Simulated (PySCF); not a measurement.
# TaF4 (charge +1): single-point calculation

The run: single-point calculation of TaF4, charge +1. Method and program: RKS-bhandhlyp/crenbl (PySCF 2.14.0).

Some settings of this run were made unusual or wrong on purpose.

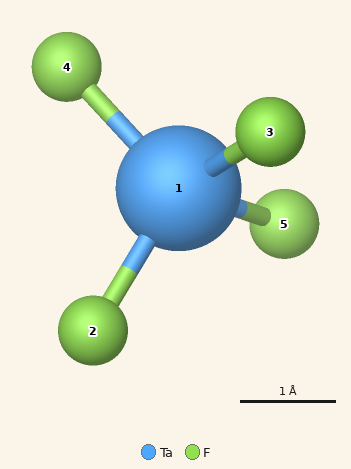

The structure (ball-and-stick view, seen at a tilt; atoms are numbered from 1 in the order of the input). Sticks mark near contacts. Bond lengths as drawn: F–Ta 1.81 Å.

The input
```python
from pyscf import gto, dft

mol = gto.M(
    atom='Ta 0 0 0; F 1.4769 0.0014 1.0473; F 0.0018 1.4765 -1.0479; F -1.4797 0.0022 1.0434; F 0.001 -1.4801 -1.0428',
    basis='crenbl',
    ecp={'Ta': 'crenbl', 'F': 'crenbl'},
    charge=1,
    spin=0,
    verbose=4,
)
mf = dft.RKS(mol, xc='bhandhlyp')
mf = mf.density_fit(auxbasis='def2-universal-jkfit')
mf.level_shift = 0.3
mf.kernel()
mf.dip_moment()
print('orbital energies (hartree):', mf.mo_energy[..., max(0, mol.nelec[1]-3):mol.nelec[0]+3].round(4))
```

Machine: 1 CPU thread, shared host.

Launched with:
```bash
OMP_NUM_THREADS=1 python input.py
```

The program's output
```
PySCF version 2.14.0

[INPUT] verbose = 4
[INPUT] num. atoms = 5
[INPUT] num. electrons = 40
[INPUT] charge = 1
[INPUT] spin (= nelec alpha-beta = 2S) = 0
[INPUT] symmetry False subgroup None
[INPUT] Mole.unit = angstrom
[INPUT] Symbol           X                Y                Z      unit          X                Y                Z       unit  Magmom
[INPUT]  1 Ta     0.000000000000   0.000000000000   0.000000000000 AA    0.000000000000   0.000000000000   0.000000000000 Bohr   0.0
[INPUT]  2 F      1.476900000000   0.001400000000   1.047300000000 AA    2.790936513370   0.002645616574   1.979110170257 Bohr   0.0
[INPUT]  3 F      0.001800000000   1.476500000000  -1.047900000000 AA    0.003401507024   2.790180622920  -1.980244005932 Bohr   0.0
[INPUT]  4 F     -1.479700000000   0.002200000000   1.043400000000 AA   -2.796227746519   0.004157397474   1.971740238371 Bohr   0.0
[INPUT]  5 F      0.001000000000  -1.480100000000  -1.042800000000 AA    0.001889726125  -2.796983636969  -1.970606402696 Bohr   0.0

nuclear repulsion = 159.007038309557
number of shells = 46
number of NR pGTOs = 104
number of NR cGTOs = 104
basis = crenbl
ecp = {'Ta': 'crenbl', 'F': 'crenbl'}

******** <class 'pyscf.df.df_jk.DFRKS'> ********
method = DFRKS
initial guess = minao
damping factor = 0
level_shift factor = 0.3
DIIS = <class 'pyscf.scf.diis.CDIIS'>
diis_start_cycle = 1
diis_space = 8
diis_damp = 0
SCF conv_tol = 1e-09
SCF conv_tol_grad = None
SCF max_cycles = 50
direct_scf = False
XC library pyscf.dft.libxc version 7.0.0
    S. Lehtola, C. Steigemann, M. J.T. Oliveira, and M. A.L. Marques.,  SoftwareX 7, 1–5 (2018)
XC functionals = bhandhlyp
    A. D. Becke.,  J. Chem. Phys. 98, 1372 (1993)
    Defined through Gaussian implementation.
radial grids:
    Treutler-Ahlrichs [JCP 102, 346 (1995); DOI:10.1063/1.469408] (M4) radial grids

becke partition: Becke, JCP 88, 2547 (1988); DOI:10.1063/1.454033
pruning grids: <function nwchem_prune>
grids dens level: 3
symmetrized grids: False
atomic radii adjust function: <function treutler_atomic_radii_adjust>
small_rho_cutoff = 0
Set gradient conv threshold to 3.16228e-05
Initial guess from minao.
tot grids = 81056
******** <class 'pyscf.df.df.DF'> ********
auxbasis = def2-universal-jkfit
init E= -115.427760749484
  HOMO = -0.707252366002072  LUMO = -0.0833711254407961  gap/eV = 16.97667
cycle= 1 E= -153.960539668526  delta_E= -38.5  |g|= 1.26  |ddm|= 25.7
  HOMO = -0.717983962957724  LUMO = -0.158332033046842  gap/eV = 15.22890
cycle= 2 E= -154.049063551326  delta_E= -0.0885  |g|= 1.16  |ddm|= 1.24
  HOMO = -0.819366147302831  LUMO = -0.057959229857249  gap/eV = 20.71894
cycle= 3 E= -154.232648430916  delta_E= -0.184  |g|= 0.203  |ddm|= 0.668
  HOMO = -0.805863065822715  LUMO = -0.0284937599278443  gap/eV = 21.15330
cycle= 4 E= -154.241448229621  delta_E= -0.0088  |g|= 0.0194  |ddm|= 0.187
  HOMO = -0.806692960343474  LUMO = -0.0399855870626046  gap/eV = 20.86317
cycle= 5 E= -154.241627574596  delta_E= -0.000179  |g|= 0.00782  |ddm|= 0.0405
  HOMO = -0.805788060797554  LUMO = -0.0395580381728286  gap/eV = 20.85018
cycle= 6 E= -154.241658343603  delta_E= -3.08e-05  |g|= 0.00259  |ddm|= 0.0144
  HOMO = -0.805862398063743  LUMO = -0.0396720327269333  gap/eV = 20.84910
cycle= 7 E= -154.241664348182  delta_E= -6e-06  |g|= 0.00111  |ddm|= 0.00622
  HOMO = -0.805906423029334  LUMO = -0.0396408403358046  gap/eV = 20.85115
cycle= 8 E= -154.241665471082  delta_E= -1.12e-06  |g|= 0.000417  |ddm|= 0.00243
  HOMO = -0.805893850136378  LUMO = -0.0396127122403116  gap/eV = 20.85157
cycle= 9 E= -154.241665634426  delta_E= -1.63e-07  |g|= 0.000161  |ddm|= 0.000839
  HOMO = -0.805896183698156  LUMO = -0.0396155615626791  gap/eV = 20.85156
cycle= 10 E= -154.241665656792  delta_E= -2.24e-08  |g|= 6e-05  |ddm|= 0.000288
  HOMO = -0.805897918347314  LUMO = -0.0396163144763312  gap/eV = 20.85158
cycle= 11 E= -154.241665659678  delta_E= -2.89e-09  |g|= 2.35e-05  |ddm|= 0.0001
  HOMO = -0.805896558449824  LUMO = -0.0396151752962388  gap/eV = 20.85158
cycle= 12 E= -154.241665660068  delta_E= -3.9e-10  |g|= 7.99e-06  |ddm|= 3.54e-05
  HOMO = -0.805896905460404  LUMO = -0.339615275671659  gap/eV = 12.68817
```

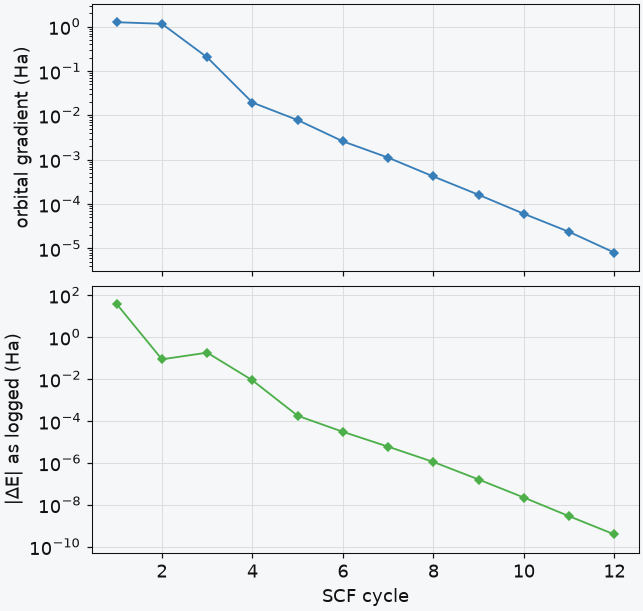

Convergence of the self-consistent field: orbital gradient and size of the energy change against the SCF cycle. The residual falls at every step.

```
Extra cycle  E= -154.241665660104  delta_E= -3.53e-11  |g|= 9.66e-06  |ddm|= 1.54e-05
converged SCF energy = -154.241665660104

WARN: System has nonzero charge 1; the dipole moment is origin-dependent.
Location of origin: [0. 0. 0.]

Dipole moment(X, Y, Z, Debye):  0.00009, -0.00002,  0.00000
orbital energies (hartree): [-0.8059 -0.8059 -0.8059 -0.3396 -0.3396 -0.2785]
```

Outcome

- outcome: converged
- SCF energy: −154.241666 hartree
- wall time: 13 s

Diagnosis

Some settings of this run were drawn to be unusual or wrong. It converged; results that depend on the unusual settings are not reference values.

Hardware used: one thread of Arm Neoverse N1. The machine was shared with other jobs.
